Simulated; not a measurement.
# BN: a line through a two-coordinate scan, part 2 of 2

One line of a two-coordinate grid on BN (R3m, No. 160; 2 atoms in the cell): engineering shear strain yz is varied, at engineering shear strain xz = −14.7 %.

DFT PBE+D3(BJ), scalar-relativistic, plane waves, PAW. The steps go on from the part before.

## Step 6: Variant: ecutwfc 400 eV, lower_state_search standard

Contents of input.yaml:

```yaml
crystal:
  lattice:
    - [1.2365508956, 0.9930477932, 3.3485766993]
    - [-1.2690791652, 0.9930477932, 3.360942407]
    - [-0.0162641348, -1.176891492, 3.177154442]
  atoms:
    - { symbol: B, position: [0.9996948958, 0.9996948958, 0.9996948958] }
    - { symbol: "N", position: [0.3327381042, 0.3327381042, 0.3327381042] }
basis:
  ecutwfc: "400 eV"
kpoints:
  mp_grid: { grid: [12, 12, 12] }
hamiltonian:
  xc: pbe
  pseudopotentials: { kind: paw, paw: { folder: soft_1 } }
  dispersion: d3bj
scf:
  occupations: { method: gaussian, width: 0.05 }
  lower_state_search: standard
output:
  forces: true
  eigenvalues: true
  stress: true
```

The run is started by

```sh
> dft run input.yaml --threads 1 --pin off --max-ram 2048MiB --backend cpu --events-out ev --progress --plain --runs-dir out
```

Log:

```text
Warning: basis.ecutwfc = 400 eV is below the records' recommended 420 eV, and the density's cutoff is lower with it unless basis.ecutrho_ratio is high enough to keep the records' density cutoff: compare with a run at a higher cutoff
Warning: RAYON_NUM_THREADS=1 ignored (pool sized by the plan → 1); use --threads N
basis.fft_grid_basis auto: the FFT boxes are laid along the combinations [[1, -1, 0], [1, 0, -1], [0, 0, 1]] of the cell's own vectors, 2.506, 2.511 and 3.388 Å long. The dense box has 18×18×24 points. Along the cell's own vectors, as sized, it would have 25×25×24, 1.93 times as many. basis.fft_grid_basis: typed keeps the cell's own vectors: state it where this run's energies or levels are differenced outside the engine with another run's, or held beside a run that keeps those vectors.
[... 9 set-up lines as earlier in the session ...]
Crystal: 2 atoms, lattice volume = 17.798 Å³
Basis set: ecut = 400 eV, 313 PW (Γ), FFT grids on a1−a2, a1−a3, a3, exchange–correlation on 36×36×48 points (8 copies of the dense FFT grid, shifted against one another)
Bands: 8, of which v1, the nominal top of the filled ones, is band 4 counted from 1 (3 counted from 0)
[... 2 set-up lines as earlier in the session ...]
k-points: 868 of 1728 (time reversal used)
[... 8 set-up lines as earlier in the session ...]
SCF iter   1: F=—  HF=-543.980825 eV  |F-HF|=—  |Δ(HF+E_count)|=         —  Δρ=1.46e-1  dr2=3.73e0  ethr=3.10e-3  ⟨swp⟩=4.2  Hψ=46860  notcnv=0
preconditioner: auto → none  [insulator: Δε(μ)=5.087 eV  Ē_g=19.706 eV  σ=0.050 eV  W_gap=1.00  n_scr=2 (ndim 8)  ℏωp=24.9 eV  f_vac=0.000  D(μ)=0.00/eV (n_scr^D=0)  ε∞_Penn≈2.6]
SCF iter   2: F=—  HF=-542.807644 eV  |F-HF|=—  |Δ(HF+E_count)|=    1.17e0  Δρ=7.03e-2  dr2=4.80e-1  ethr=3.10e-3  ⟨swp⟩=3.0  Hψ=23322  notcnv=0
SCF iter   3: F=—  HF=-542.685564 eV  |F-HF|=—  |Δ(HF+E_count)|=   1.22e-1  Δρ=2.35e-2  dr2=5.70e-2  ethr=3.10e-3  ⟨swp⟩=2.2  Hψ=15370  notcnv=0
SCF iter   4: F=—  HF=-542.678732 eV  |F-HF|=—  |Δ(HF+E_count)|=   6.83e-3  Δρ=8.43e-3  dr2=7.15e-3  ethr=7.13e-4  ⟨swp⟩=2.0  Hψ=12701  notcnv=0
SCF iter   5: F=—  HF=-542.678387 eV  |F-HF|=—  |Δ(HF+E_count)|=   3.44e-4  Δρ=1.28e-3  dr2=1.56e-4  ethr=8.94e-5  ⟨swp⟩=2.9  Hψ=13345  notcnv=0
SCF iter   6: F=—  HF=-542.678416 eV  |F-HF|=—  |Δ(HF+E_count)|=   2.85e-5  Δρ=1.42e-4  dr2=2.25e-6  ethr=1.95e-6  ⟨swp⟩=2.0  Hψ=10349  notcnv=0
SCF iter   7: F=—  HF=-542.678403 eV  |F-HF|=—  |Δ(HF+E_count)|=   1.24e-5  Δρ=5.47e-6  dr2=3.58e-9  ethr=1.25e-9  ⟨swp⟩=3.7  Hψ=36447  notcnv=0
SCF iter   8: F=-542.678403 eV  HF=-542.678403 eV  |F-HF|=5.98e-11  |Δ(HF+E_count)|=   4.39e-9  Δρ=8.71e-7  dr2=1.37e-10  ethr=4.48e-11  ⟨swp⟩=1.6  Hψ=21694  notcnv=0
SCF 1 converged in 8 iterations: F = -542.678403 eV  dr2 = 1.37e-10
SCF converged after 8 iterations
Free energy (F): -542.678403 eV
Harris-Foulkes:  -542.678403 eV  (|F-HF|=5.98e-11)
Internal energy: -542.678403 eV  (E = F + TS)
E sigma→0 (E₀):  -542.678403 eV
Fermi energy:    6.936532 eV
--- Per-component energies (eV) ---
  E_band       = -17.730955
  E_kinetic    = 181.235622
  E_local      = -320.358649  (includes V_loc(G=0)·N_el)
  E_nonlocal   = 43.016492
  E_hartree    = 107.760948
  E_xc         = -91.959455
  E_vxc        = -113.423344  (∫ρ·V_xc dr)
  E_paw        = -206.977689  (= ΣΔE_a)
  E_vpaw       = -23.724012  (= ΣTr[D̂ρ^β])
  E_aug_tail   = 0.001066  (compensation charges beyond the density's cutoff)
  E_ewald      = -255.109531
  E_disp       = -0.287209  (pairwise vdW)
  E_smearing   = -0.000000  (= −TS)
  E_closure    = 0.000000  (closes the sum)
  Σ components = -542.678403   (vs F -542.678403, Δ=0.00e0)
--- Forces (eV/Å), atoms counted from 1 ---
  atom   1  B      0.00465408     0.03241713    -0.01047411
  atom   2  N     -0.00465405    -0.03241979     0.01050486
  max |Σ_I F_I| component: 3.07e-5 eV/Å
--- Stress (GPa, compression-positive) ---
       -1.295619       0.185080       0.001369
        0.185080      -2.888288      -1.515078
        0.001370      -1.515127       1.083513
  P = ⅓ Tr σ = -1.0335 GPa (-10.335 kbar)
--- Band table (eV; the first three rows and the last of 868) ---
  k-point 0: bands = ["-12.8922", "0.9297", "3.5645", "3.5719", "10.2279", "16.4594", "16.4812", "18.0436"]
  k-point 1: bands = ["-12.7500", "1.0248", "3.0045", "3.3211", "10.5905", "16.4230", "17.0483", "17.5143"]
  k-point 2: bands = ["-12.3322", "1.2959", "1.6327", "2.7105", "11.5122", "16.0976", "16.3672", "18.6379"]
  k-point 867: bands = ["-12.5570", "-1.3691", "3.5403", "3.5834", "15.2702", "16.3639", "16.5126", "17.1990"]
```

Wall time 13 s (1 thread of Intel Xeon Platinum 8375C at 2.90GHz (Ice Lake), shared host); peak memory 0.51 GiB.

| run | ending | energy change | pressure (GPa) | gap (eV) | force (eV/Å) | cycles | time |
| --- | --- | --- | --- | --- | --- | --- | --- |
| step 5 | converged | 0 | -1.0 | 3.53 | 0.03 | 8 | 16 s |
| variant | converged | +3.5 meV/atom | -1.0 | 3.53 | 0.03 | 8 | 13 s |

Changing the cutoff and search for lower states moves the energy by +3.5 meV/atom. The log warns that the cutoff is under what these potentials recommend, so the shift holds truncation error.

## Step 7: Grid point (−14.7 %, 0.0 %)

Contents of input.yaml:

```yaml
crystal:
  lattice:
    - [1.1319504463, 0.9326566956, 3.2955578494]
    - [-1.3736796145, 0.9326566956, 3.3874518319]
    - [-0.1208645841, -1.2372825896, 3.2036638669]
  atoms:
    - { symbol: B, position: [0.9996948958, 0.9996948958, 0.9996948958] }
    - { symbol: "N", position: [0.3327381042, 0.3327381042, 0.3327381042] }
basis:
  ecutwfc: 520.0
kpoints:
  mp_grid: { grid: [12, 12, 12] }
hamiltonian:
  xc: pbe
  pseudopotentials: { kind: paw, paw: { folder: soft_1 } }
  dispersion: d3bj
scf:
  occupations: { method: gaussian, width: 0.05 }
output:
  forces: true
  stress: true
  eigenvalues: true
  write_density: true
  write_potential: true
  elf: true
  volumetric_format: npy
```

The run is started by

```sh
> dft run input.yaml --threads 1 --pin off --max-ram 2048MiB --backend cpu --events-out ev --progress --plain --runs-dir out
```

Log:

```text
[... 34 lines left out ...]
SCF 1 converged in 8 iterations: F = -542.690273 eV  dr2 = 1.55e-10
SCF converged after 8 iterations
Free energy (F): -542.690273 eV
Harris-Foulkes:  -542.690273 eV  (|F-HF|=8.12e-11)
Internal energy: -542.690273 eV  (E = F + TS)
E sigma→0 (E₀):  -542.690273 eV
Fermi energy:    6.844269 eV
--- Per-component energies (eV) ---
  E_band       = -17.892213
  E_kinetic    = 181.160598
  E_local      = -321.402273  (includes V_loc(G=0)·N_el)
  E_nonlocal   = 43.120759
  E_hartree    = 108.191999
  E_xc         = -91.937784
  E_vxc        = -113.393778  (∫ρ·V_xc dr)
  E_paw        = -207.014665  (= ΣΔE_a)
  E_vpaw       = -23.761464  (= ΣTr[D̂ρ^β])
  E_aug_tail   = -0.000027  (compensation charges beyond the density's cutoff)
  E_ewald      = -254.522178
  E_disp       = -0.286702  (pairwise vdW)
  E_smearing   = -0.000000  (= −TS)
  E_closure    = 0.000000  (closes the sum)
  Σ components = -542.690273   (vs F -542.690273, Δ=0.00e0)
--- Forces (eV/Å), atoms counted from 1 ---
  atom   1  B      0.02664241     0.01248634    -0.01302757
  atom   2  N     -0.02664167    -0.01248871     0.01306066
  max |Σ_I F_I| component: 3.31e-5 eV/Å
--- Stress (GPa, compression-positive) ---
       -1.467182       1.115191       0.103187
        1.115193      -1.748640      -0.977554
        0.103195      -0.977593       0.707304
  P = ⅓ Tr σ = -0.8362 GPa (-8.362 kbar)
--- Band table (eV; the first three rows and the last of 868) ---
  k-point 0: bands = ["-12.9121", "0.8934", "3.5431", "3.5662", "10.2022", "16.4113", "16.5385", "17.9956"]
  k-point 1: bands = ["-12.7709", "1.0019", "2.9960", "3.2999", "10.5437", "16.4253", "17.0434", "17.4756"]
  k-point 2: bands = ["-12.3559", "1.3081", "1.6208", "2.6827", "11.4187", "16.0898", "16.3354", "18.6333"]
  k-point 867: bands = ["-12.5825", "-1.3809", "3.5255", "3.5565", "15.2539", "16.3745", "16.4670", "17.1563"]
```

Run time: 22 s. Hardware: 1 thread of Intel Xeon Platinum 8375C at 2.90GHz (Ice Lake), shared host; peak memory 0.57 GiB.

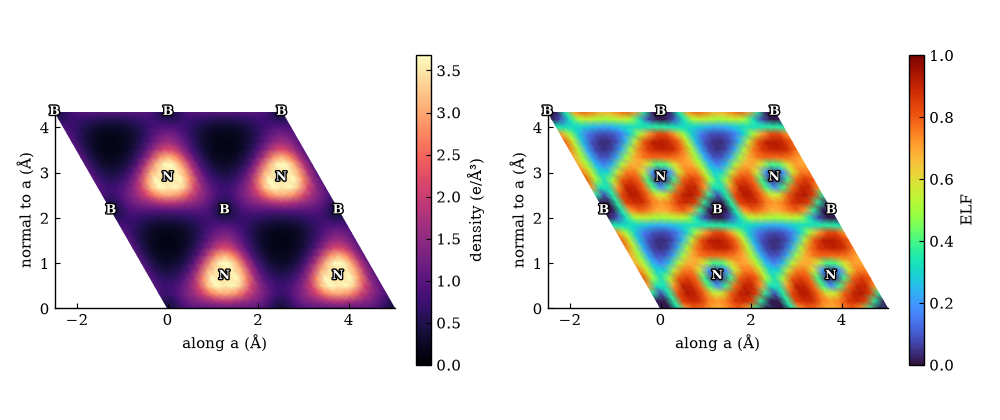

Density (left) and ELF (right) in a lattice plane of the grid's cell (edges 2.51 and 2.51 Å, at 0.998 of the third edge), which holds B and N. Only atoms in the plane are labelled. Both are smooth fields of the valence electrons: close to the nuclei they are not physical.

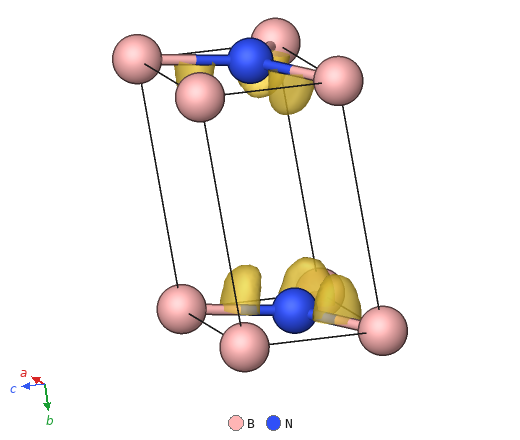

Surface of ELF = 0.85, drawn in one cell.

Outside the cores ELF peaks at 0.93 on the B–N line, 0.7 Å from B.

That is 3.3 meV/atom from the zero.

## Step 8: The run at (−14.7 %, 7.3 %)

input.yaml: that of step 7 with these lines changed.

```diff
@@ -2,5 +2,5 @@
   lattice:
-    - [1.1319504463, 0.9326566956, 3.2955578494]
-    - [-1.3736796145, 0.9326566956, 3.3874518319]
-    - [-0.1208645841, -1.2372825896, 3.2036638669]
+    - [1.0273499969, 0.872265598, 3.2425389995]
+    - [-1.4782800639, 0.872265598, 3.4139612568]
+    - [-0.2254650335, -1.2976736871, 3.2301732918]
   atoms:
@@ -22,5 +22 @@
   eigenvalues: true
-  write_density: true
-  write_potential: true
-  elf: true
-  volumetric_format: npy
```

The run is started by

```sh
> dft run input.yaml --threads 1 --pin off --max-ram 2048MiB --backend cpu --events-out ev --progress --plain --runs-dir out
```

Log:

```text
[... 34 lines left out ...]
SCF 1 converged in 8 iterations: F = -542.691632 eV  dr2 = 1.64e-10
SCF converged after 8 iterations
Free energy (F): -542.691632 eV
Harris-Foulkes:  -542.691632 eV  (|F-HF|=8.23e-11)
Internal energy: -542.691632 eV  (E = F + TS)
E sigma→0 (E₀):  -542.691632 eV
Fermi energy:    6.809257 eV
--- Per-component energies (eV) ---
  E_band       = -17.755712
  E_kinetic    = 181.110091
  E_local      = -320.301775  (includes V_loc(G=0)·N_el)
  E_nonlocal   = 43.114572
  E_hartree    = 107.727849
  E_xc         = -91.926513
  E_vxc        = -113.379641  (∫ρ·V_xc dr)
  E_paw        = -207.008539  (= ΣΔE_a)
  E_vpaw       = -23.754605  (= ΣTr[D̂ρ^β])
  E_aug_tail   = -0.000029  (compensation charges beyond the density's cutoff)
  E_ewald      = -255.120072
  E_disp       = -0.287216  (pairwise vdW)
  E_smearing   = -0.000000  (= −TS)
  E_closure    = 0.000000  (closes the sum)
  Σ components = -542.691632   (vs F -542.691632, Δ=0.00e0)
--- Forces (eV/Å), atoms counted from 1 ---
  atom   1  B      0.03553209    -0.01564151    -0.02215561
  atom   2  N     -0.03553006     0.01564001     0.02218940
  max |Σ_I F_I| component: 3.38e-5 eV/Å
--- Stress (GPa, compression-positive) ---
       -2.724138       1.577342       0.438700
        1.577344      -1.196644      -0.395494
        0.438717      -0.395520       0.666033
  P = ⅓ Tr σ = -1.0849 GPa (-10.849 kbar)
--- Band table (eV; the first three rows and the last of 868) ---
  k-point 0: bands = ["-12.8939", "0.9257", "3.5514", "3.5886", "10.2306", "16.3831", "16.5893", "17.9881"]
  k-point 1: bands = ["-12.7535", "1.0452", "3.0178", "3.3056", "10.5541", "16.4328", "17.0416", "17.4803"]
  k-point 2: bands = ["-12.3404", "1.3756", "1.6454", "2.6801", "11.3864", "16.1363", "16.2990", "18.6295"]
  k-point 867: bands = ["-12.5593", "-1.3698", "3.5420", "3.5642", "15.2917", "16.4087", "16.4403", "17.1493"]
```

Run time: 16 s. Hardware: 1 thread of Intel Xeon Platinum 8375C at 2.90GHz (Ice Lake), shared host; peak memory 0.58 GiB.

Energy on the map's scale: 2.6 meV/atom.

## Step 9: The run at (−14.7 %, 14.7 %)

input.yaml: that of step 8 with these lines changed.

```diff
@@ -2,5 +2,5 @@
   lattice:
-    - [1.0273499969, 0.872265598, 3.2425389995]
-    - [-1.4782800639, 0.872265598, 3.4139612568]
-    - [-0.2254650335, -1.2976736871, 3.2301732918]
+    - [0.9226068457, 0.8117921114, 3.1894478184]
+    - [-1.5830232151, 0.8117921114, 3.4405068474]
+    - [-0.3302081847, -1.3581471737, 3.2567188824]
   atoms:
```

The run is started by

```sh
> dft run input.yaml --threads 1 --pin off --max-ram 2048MiB --backend cpu --events-out ev --progress --plain --runs-dir out
```

Log:

```text
Warning: RAYON_NUM_THREADS=1 ignored (pool sized by the plan → 1); use --threads N
basis.fft_grid_basis auto: the FFT boxes are laid along the combinations [[1, 0, -1], [0, 1, -1], [1, 0, 0]] of the cell's own vectors, 2.507, 2.512 and 3.418 Å long. The dense box has 20×20×27 points. Along the cell's own vectors, as sized, it would have 27×30×27, 2.02 times as many. basis.fft_grid_basis: typed keeps the cell's own vectors: state it where this run's energies or levels are differenced outside the engine with another run's, or held beside a run that keeps those vectors.
[... 9 set-up lines as earlier in the session ...]
Crystal: 2 atoms, lattice volume = 17.725 Å³
Basis set: ecut = 520 eV, 489 PW (Γ), FFT grids on a1−a3, a2−a3, a1, exchange–correlation on 40×40×54 points (8 copies of the dense FFT grid, shifted against one another)
Bands: 8, of which v1, the nominal top of the filled ones, is band 4 counted from 1 (3 counted from 0)
[... 2 set-up lines as earlier in the session ...]
k-points: 868 of 1728 (time reversal used)
[... 8 set-up lines as earlier in the session ...]
SCF iter   1: F=—  HF=-543.977271 eV  |F-HF|=—  |Δ(HF+E_count)|=         —  Δρ=1.46e-1  dr2=3.70e0  ethr=3.10e-3  ⟨swp⟩=4.2  Hψ=46908  notcnv=0
preconditioner: auto → none  [insulator: Δε(μ)=4.962 eV  Ē_g=19.685 eV  σ=0.050 eV  W_gap=1.00  n_scr=2 (ndim 8)  ℏωp=24.9 eV  f_vac=0.000  D(μ)=0.00/eV (n_scr^D=0)  ε∞_Penn≈2.6]
SCF iter   2: F=—  HF=-542.816549 eV  |F-HF|=—  |Δ(HF+E_count)|=    1.16e0  Δρ=7.05e-2  dr2=4.81e-1  ethr=3.10e-3  ⟨swp⟩=3.0  Hψ=23400  notcnv=0
SCF iter   3: F=—  HF=-542.694556 eV  |F-HF|=—  |Δ(HF+E_count)|=   1.22e-1  Δρ=2.36e-2  dr2=5.71e-2  ethr=3.10e-3  ⟨swp⟩=2.2  Hψ=15388  notcnv=0  defer=1
SCF iter   4: F=—  HF=-542.687796 eV  |F-HF|=—  |Δ(HF+E_count)|=   6.76e-3  Δρ=8.35e-3  dr2=6.95e-3  ethr=7.14e-4  ⟨swp⟩=2.0  Hψ=12826  notcnv=0
SCF iter   5: F=—  HF=-542.687521 eV  |F-HF|=—  |Δ(HF+E_count)|=   2.75e-4  Δρ=1.24e-3  dr2=1.47e-4  ethr=8.69e-5  ⟨swp⟩=2.9  Hψ=13324  notcnv=0
SCF iter   6: F=—  HF=-542.687551 eV  |F-HF|=—  |Δ(HF+E_count)|=   3.01e-5  Δρ=1.38e-4  dr2=2.11e-6  ethr=1.84e-6  ⟨swp⟩=2.0  Hψ=10410  notcnv=0
SCF iter   7: F=—  HF=-542.687550 eV  |F-HF|=—  |Δ(HF+E_count)|=   8.02e-7  Δρ=5.73e-6  dr2=3.90e-9  ethr=1.25e-9  ⟨swp⟩=3.7  Hψ=35869  notcnv=0
SCF iter   8: F=-542.687550 eV  HF=-542.687550 eV  |F-HF|=7.51e-11  |Δ(HF+E_count)|=   4.14e-9  Δρ=9.11e-7  dr2=1.52e-10  ethr=4.87e-11  ⟨swp⟩=1.7  Hψ=21879  notcnv=0
SCF 1 converged in 8 iterations: F = -542.687550 eV  dr2 = 1.52e-10
SCF converged after 8 iterations
Free energy (F): -542.687550 eV
Harris-Foulkes:  -542.687550 eV  (|F-HF|=7.51e-11)
Internal energy: -542.687550 eV  (E = F + TS)
E sigma→0 (E₀):  -542.687550 eV
Fermi energy:    6.845079 eV
--- Per-component energies (eV) ---
  E_band       = -17.307076
  E_kinetic    = 180.984924
  E_local      = -317.087941  (includes V_loc(G=0)·N_el)
  E_nonlocal   = 43.097995
  E_hartree    = 106.388693
  E_xc         = -91.897937
  E_vxc        = -113.343950  (∫ρ·V_xc dr)
  E_paw        = -206.991533  (= ΣΔE_a)
  E_vpaw       = -23.735438  (= ΣTr[D̂ρ^β])
  E_aug_tail   = -0.000029  (compensation charges beyond the density's cutoff)
  E_ewald      = -256.892964
  E_disp       = -0.288758  (pairwise vdW)
  E_smearing   = -0.000000  (= −TS)
  E_closure    = 0.000000  (closes the sum)
  Σ components = -542.687550   (vs F -542.687550, Δ=0.00e0)
--- Forces (eV/Å), atoms counted from 1 ---
  atom   1  B      0.03259274    -0.05067734    -0.03372844
  atom   2  N     -0.03258975     0.05067658     0.03376062
  max |Σ_I F_I| component: 3.22e-5 eV/Å
--- Stress (GPa, compression-positive) ---
       -5.026189       1.554285       1.073440
        1.554285      -1.179731       0.269976
        1.073466       0.269963       1.084972
  P = ⅓ Tr σ = -1.7070 GPa (-17.070 kbar)
--- Band table (eV; the first three rows and the last of 868) ---
  k-point 0: bands = ["-12.8358", "1.0292", "3.5910", "3.6374", "10.3154", "16.3743", "16.6276", "18.0360"]
  k-point 1: bands = ["-12.6960", "1.1574", "3.0713", "3.3376", "10.6235", "16.4497", "17.0308", "17.5425"]
  k-point 2: bands = ["-12.2845", "1.4979", "1.7118", "2.7035", "11.4160", "16.2290", "16.2753", "18.6216"]
  k-point 867: bands = ["-12.4852", "-1.3358", "3.5870", "3.6141", "15.3787", "16.4216", "16.4825", "17.1951"]
```

Wall time 16 s (1 thread of Intel Xeon Platinum 8375C at 2.90GHz (Ice Lake), shared host); peak memory 0.57 GiB.

Energy on the map's scale: 4.6 meV/atom.

## Step 10: Point (−14.7 %, 22.0 %)

input.yaml: that of step 9 with these lines changed.

```diff
@@ -2,5 +2,5 @@
   lattice:
-    - [0.9226068457, 0.8117921114, 3.1894478184]
-    - [-1.5830232151, 0.8117921114, 3.4405068474]
-    - [-0.3302081847, -1.3581471737, 3.2567188824]
+    - [0.8180063964, 0.7514010139, 3.1364289685]
+    - [-1.6876236644, 0.7514010138, 3.4670162723]
+    - [-0.434808634, -1.4185382713, 3.2832283074]
   atoms:
@@ -22 +22,5 @@
   eigenvalues: true
+  write_density: true
+  write_potential: true
+  elf: true
+  volumetric_format: npy
```

The run is started by

```sh
> dft run input.yaml --threads 1 --pin off --max-ram 2048MiB --backend cpu --events-out ev --progress --plain --runs-dir out
```

Log:

```text
[... 34 lines left out ...]
SCF 1 converged in 8 iterations: F = -542.675993 eV  dr2 = 1.48e-10
SCF converged after 8 iterations
Free energy (F): -542.675993 eV
Harris-Foulkes:  -542.675993 eV  (|F-HF|=6.84e-11)
Internal energy: -542.675993 eV  (E = F + TS)
E sigma→0 (E₀):  -542.675993 eV
Fermi energy:    6.957501 eV
--- Per-component energies (eV) ---
  E_band       = -16.538435
  E_kinetic    = 180.792011
  E_local      = -311.846981  (includes V_loc(G=0)·N_el)
  E_nonlocal   = 43.072127
  E_hartree    = 104.218925
  E_xc         = -91.853564
  E_vxc        = -113.288712  (∫ρ·V_xc dr)
  E_paw        = -206.964292  (= ΣΔE_a)
  E_vpaw       = -23.704678  (= ΣTr[D̂ρ^β])
  E_aug_tail   = -0.000024  (compensation charges beyond the density's cutoff)
  E_ewald      = -259.802857
  E_disp       = -0.291338  (pairwise vdW)
  E_smearing   = -0.000000  (= −TS)
  E_closure    = 0.000000  (closes the sum)
  Σ components = -542.675993   (vs F -542.675993, Δ=0.00e0)
--- Forces (eV/Å), atoms counted from 1 ---
  atom   1  B      0.02045046    -0.09056519    -0.04326921
  atom   2  N     -0.02044663     0.09056428     0.04329982
  max |Σ_I F_I| component: 3.06e-5 eV/Å
--- Stress (GPa, compression-positive) ---
       -8.359107       1.046073       2.035904
        1.046072      -1.698327       1.037225
        2.035937       1.037222       2.043014
  P = ⅓ Tr σ = -2.6715 GPa (-26.715 kbar)
--- Band table (eV; the first three rows and the last of 868) ---
  k-point 0: bands = ["-12.7379", "1.2066", "3.6595", "3.7160", "10.4577", "16.3782", "16.6569", "18.1450"]
  k-point 1: bands = ["-12.5985", "1.3418", "3.1568", "3.3966", "10.7526", "16.4785", "17.0070", "17.6671"]
  k-point 2: bands = ["-12.1882", "1.6613", "1.8380", "2.7546", "11.5074", "16.2175", "16.4230", "18.6083"]
  k-point 867: bands = ["-12.3589", "-1.2793", "3.6646", "3.7058", "15.5069", "16.4415", "16.5658", "17.3010"]
```

It took 23 s on 1 thread of Intel Xeon Platinum 8375C at 2.90GHz (Ice Lake), shared host; peak memory 0.57 GiB.

Energy on the map's scale: 10.4 meV/atom.

## Step 11: The line in numbers

What follows sums up all 2 parts.

| engineering shear strain yz (%) | step | energy (meV/atom) | slope (meV/atom per %) | pressure (GPa) | band gap on the k-mesh (eV) | largest force on an atom (eV/Å) |
| --- | --- | --- | --- | --- | --- | --- |
| −22.0 | 3 | 12.7 | −0.54 | −2.60 | 3.12 | 0.096 |
| −14.7 | 4 | 9.0 | −0.49 | −1.57 | 3.30 | 0.056 |
| −7.3 | 5 | 5.7 | −0.41 | −0.99 | 3.53 | 0.034 |
| 0.0 | 7 | 3.3 | −0.23 | −0.84 | 3.56 | 0.032 |
| 7.3 | 8 | 2.6 | 0.07 | −1.08 | 3.54 | 0.045 |
| 14.7 | 9 | 4.6 | 0.51 | −1.71 | 3.42 | 0.069 |
| 22.0 | 10 | 10.4 | 1.09 | −2.67 | 3.20 | 0.102 |

Energies count from the relaxed crystal. Slopes come from the forces (and the stress, where the cell changes), not from differences of energies.

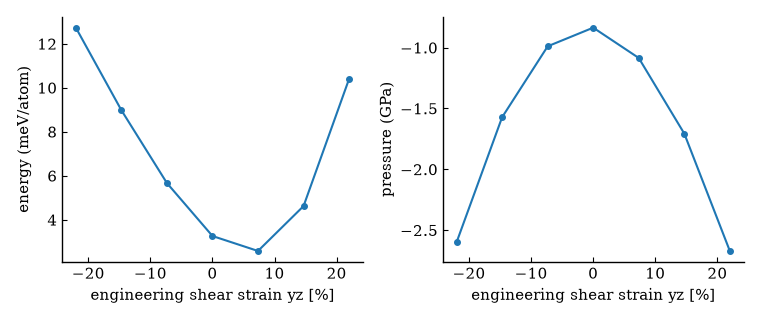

Energy and pressure along the line.

| run | outcome |
| --- | --- |
| step 6, run with ecutwfc 400 eV, lower_state_search standard (against step 5) | +3.5 meV/atom |

Along the line the energy is lowest at 7.3 %, 2.6 meV/atom from the zero. The highest point computed, at −22.0 %, lies 10.1 meV/atom above the lowest. This is one cut through a surface in two coordinates; the map's lowest point lies off it.

The gaps are Kohn-Sham values of a semilocal functional, not quasiparticle or optical gaps. Such gaps usually fall short of the measured ones.
